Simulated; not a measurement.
# In₂₆As₂₇: single-point calculation (part 1 of 3)

System: In₂₆As₂₇ (defect cell, 53 atoms in the cell).
Method: DFT PBE, scalar-relativistic, plane waves, PAW, spin-polarised.

The structure derives from an entry of the Crystallography Open Database.

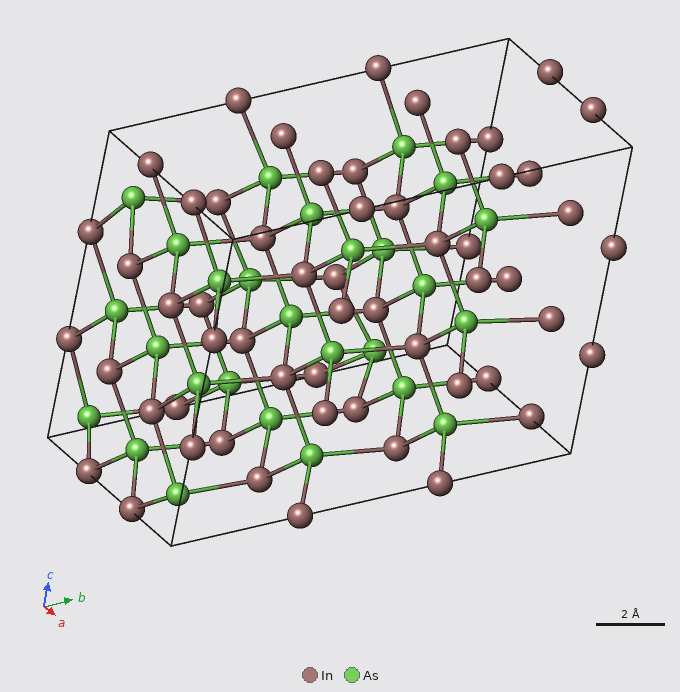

**Figure 1.** The structure as given in the input (ball-and-stick view of the cell of the calculation, seen slightly off an axis). An atom can appear more than once, as a periodic image. Near neighbours in the periodic cell (some may lie outside the picture): In has 4 As at 2.61 to 2.66 Å; As has 3 In at 2.63 to 2.64 Å; As has 4 In at 2.61 to 2.66 Å.

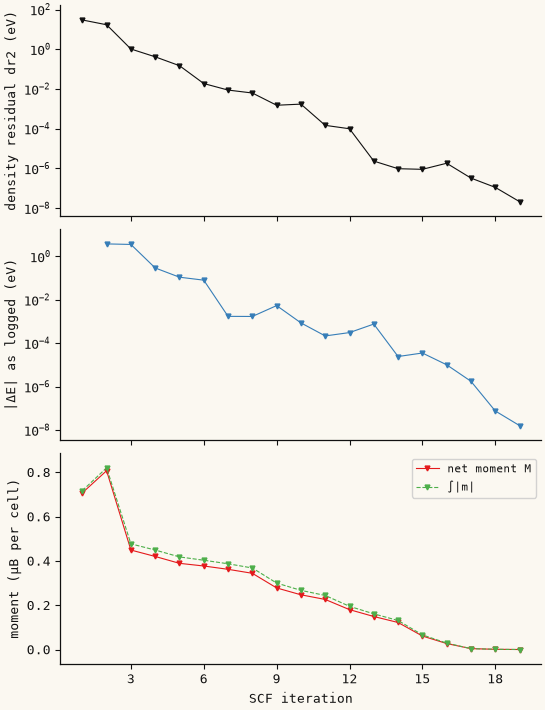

**Figure 2.** Convergence of the self-consistent field: density residual dr2, size of the energy change and magnetic moment against the SCF iteration. The residual comes down, with one marked jump up, by a factor of about 2, at step 16. The net moment goes from 0.7 to 0.0 μB per cell, and ∫|m| falls to zero.

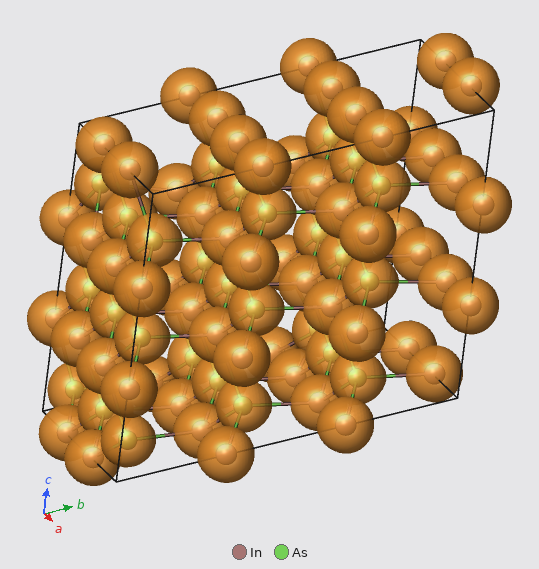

**Figure 3.** Isosurface of the valence electron density at 0.6 e/Å³ (orange), seen slightly off an axis. Sticks mark near contacts. The outline is the calculation cell. At this value the density breaks into separate islands; it holds about 75 % of the electrons treated as valence (semicore included). It is pinched off along the In–As (2.61 Å) and In–As (2.66 Å) contacts. On the grid the lowest density along these lines, outside the cores, is 0.42 e/Å³ (In–As, 2.61 Å) and 0.39 e/Å³ (In–As, 2.66 Å). The fields are those of the smooth PAW valence density.

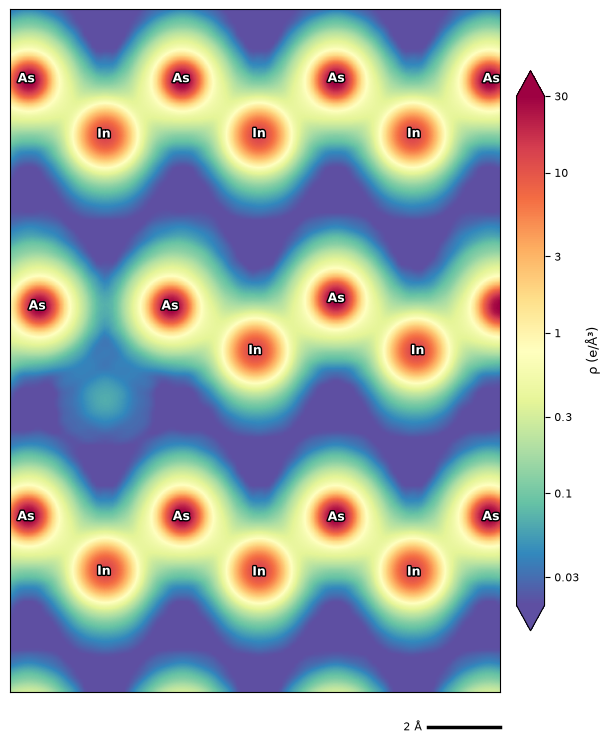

**Figure 4.** Valence electron density on the (11̄0) plane of the calculation cell. The section cuts through In and As sites. In–As (2.64 Å): ρ at the midpoint is about 0.41 e/Å³. In–As (2.64 Å): the density is about 0.41 e/Å³ at the midpoint. Away from the nuclei the density in this plane falls to 0.009 e/Å³ at its lowest.

These pictures come from the run below.

The input
```yaml
crystal:
  lattice:
    - [0.0, 9.054, 9.054]
    - [9.054, 0.0, 9.054]
    - [9.054, 9.054, 0.0]
  atoms:
    - { symbol: In, position: [0.0029206538, 0.0034301946, 0.3217169668] }
    - { symbol: In, position: [0.003099863, 0.003122402, 0.6714862487] }
    - { symbol: In, position: [0.0033271339, 0.3213090077, 0.0034397586] }
    - { symbol: In, position: [0.0001395846, 0.3333391073, 0.3331184002] }
    - { symbol: In, position: [0.0032802109, 0.3215379848, 0.6717129143] }
    - { symbol: In, position: [0.0032209927, 0.6714704981, 0.0035518446] }
    - { symbol: In, position: [0.0029631075, 0.6713585895, 0.3221071854] }
    - { symbol: In, position: [-0.0004245822, 0.6667887113, 0.6665466767] }
    - { symbol: In, position: [0.3214325554, 0.0034651147, 0.0032090576] }
    - { symbol: In, position: [0.3330401686, 0.0004117355, 0.333325713] }
    - { symbol: In, position: [0.3211261521, 0.0034898897, 0.6716501296] }
    - { symbol: In, position: [0.3328780614, 0.3331659518, 0.0004553933] }
    - { symbol: In, position: [0.3330407468, 0.3330806071, 0.3332736586] }
    - { symbol: In, position: [0.3323136875, 0.3325860538, 0.6675443368] }
    - { symbol: In, position: [0.3215236975, 0.6715393207, 0.0033217956] }
    - { symbol: In, position: [0.3325051671, 0.6672954061, 0.3327372338] }
    - { symbol: In, position: [0.3323179727, 0.6675581899, 0.6674222326] }
    - { symbol: In, position: [0.6711184099, 0.003225343, 0.003485068] }
    - { symbol: In, position: [0.6711616283, 0.0035748918, 0.3215930395] }
    - { symbol: In, position: [0.6665276779, -0.0003201509, 0.6668918115] }
    - { symbol: In, position: [0.6710550505, 0.3221818939, 0.0033940065] }
    - { symbol: In, position: [0.6672816158, 0.3325329617, 0.3325324696] }
    - { symbol: In, position: [0.6672276827, 0.3325832948, 0.6674547629] }
    - { symbol: In, position: [0.6662001053, 0.6668697192, -0.0002832601] }
    - { symbol: In, position: [0.667504404, 0.6675915338, 0.3323635951] }
    - { symbol: In, position: [0.6665151549, 0.6666208643, 0.6670223951] }
    - { symbol: As, position: [0.0711655283, 0.0707839633, 0.0715162426], spin: 0.2 }
    - { symbol: As, position: [0.0823701608, 0.0826920058, 0.4173157305] }
    - { symbol: As, position: [0.0707130074, 0.0713378408, 0.7859159035], spin: 0.2 }
    - { symbol: As, position: [0.0822173469, 0.4174198304, 0.082469469] }
    - { symbol: As, position: [0.0824074249, 0.417300239, 0.4175084511] }
    - { symbol: As, position: [0.0820236438, 0.4160196492, 0.7510682102] }
    - { symbol: As, position: [0.0715899883, 0.7854177739, 0.0717593742], spin: 0.2 }
    - { symbol: As, position: [0.0821706335, 0.7508482604, 0.415814182] }
    - { symbol: As, position: [0.0819381313, 0.7505843424, 0.7511862105] }
    - { symbol: As, position: [0.4170077492, 0.0825367469, 0.0827212162] }
    - { symbol: As, position: [0.4172311116, 0.0824832101, 0.4176668001] }
    - { symbol: As, position: [0.4157693396, 0.082335827, 0.7505902221] }
    - { symbol: As, position: [0.4170325988, 0.4173357632, 0.0826908231] }
    - { symbol: As, position: [0.4166588776, 0.4165134629, 0.4169069061] }
    - { symbol: As, position: [0.4164968212, 0.4168793716, 0.7497603946] }
    - { symbol: As, position: [0.4155519261, 0.7509593015, 0.0824999587] }
    - { symbol: As, position: [0.4169085891, 0.749727841, 0.4167362928] }
    - { symbol: As, position: [0.4158321397, 0.7510943878, 0.7506130293] }
    - { symbol: As, position: [0.7848970577, 0.072032824, 0.071156214], spin: 0.2 }
    - { symbol: As, position: [0.7502889152, 0.0822259506, 0.4161637143] }
    - { symbol: As, position: [0.7506176392, 0.0821953839, 0.7510034219] }
    - { symbol: As, position: [0.7509536183, 0.4160806365, 0.082201678] }
    - { symbol: As, position: [0.7494674391, 0.4169496613, 0.4166626561] }
    - { symbol: As, position: [0.7507677733, 0.4159557443, 0.7508600371] }
    - { symbol: As, position: [0.7508602315, 0.7506817997, 0.0820151272] }
    - { symbol: As, position: [0.750440349, 0.7511545988, 0.4162123449] }
    - { symbol: As, position: [0.7499273284, 0.7499848842, 0.7499906334] }
magnetization:
  spin_polarized: true
basis:
  ecutwfc: 420
  fft_grid_basis: typed
kpoints:
  mp_grid: { grid: [1, 1, 1] }
hamiltonian:
  xc: pbe
  pseudopotentials: { kind: paw }
scf:
  occupations: { method: gaussian, width: 0.05 }
output:
  forces: true
  stress: false
  eigenvalues: true
  bader: true
  write_density: true
  volumetric_format: npy
  populations: true
```

Launch command:
```bash
dft run input.yaml --threads 8 --pin off --max-ram 16384MiB --backend cpu --events-out ev --progress --plain --runs-dir out
```

Output
```
Engine: dft, aarch64-unknown-linux-gnu
Pseudopotentials: kind: paw
Pseudopotential: In, paw, valence charge 13, recommended cutoff 420 eV (normal), In.paw
Pseudopotential: As, paw, valence charge 15, recommended cutoff 420 eV (normal), As.paw
Functional definition: PBE
  parameter kappa = 0.804
  parameter beta = 0.06672455060314922
  exchange = pbe_x(kappa = kappa, mu = beta*pi^2/3)
  correlation = pbe_c(beta = beta)
Crystal: 53 atoms, lattice volume = 1484.402 Å³
Basis set: ecut = 420 eV, 29003 PW (Γ), exchange–correlation on 180×180×180 points (8 copies of the dense FFT grid, shifted against one another)
Bands: 447, of which v1, the nominal top of the filled ones, is band 372 counted from 1 (371 counted from 0)
Symmetry: 1 space group operations
Space group: P1 (ITA 1), of the structure as read, at distance tolerance 1.1e-4 Å
Magnetic group: BNS 1.1 (UNI 1), of the structure as read, at distance tolerance 1.1e-4 Å
k-points: 1
Non-local potential: In, projectors of the file, l = 0: 2, l = 1: 2, l = 2: 2, l = 3: 2
Non-local potential: As, projectors of the file, l = 0: 2, l = 1: 2, l = 2: 3, l = 3: 1
PAW form: soft (Blöchl's): semilocal exchange-correlation on the pseudo side does not see the compensation charge
PAW one-centre angular grid: In, 590 points (default); XC on 64 Gauss nodes
PAW one-centre angular grid: As, 590 points (default); XC on 64 Gauss nodes
Initial density: superposition of atomic densities (chi_scale 0.1, normalization cell)
Starting moments: Σ|m| = 0.8 μB on 4 of 53 sites
Initial wavefunctions: pseudopotential atomic-orbital guess
Functional: x = pbe(κ = 0.804, μ = 0.2195149727645171), c = pbe(β = 0.06672455060314922)
```

Timing: the run behind this (53 atoms in its input) took 1.8 min of wall time on 8 threads of Arm Neoverse V2, with a peak memory of 3.8 GiB. The host was shared, and the program was a development build.
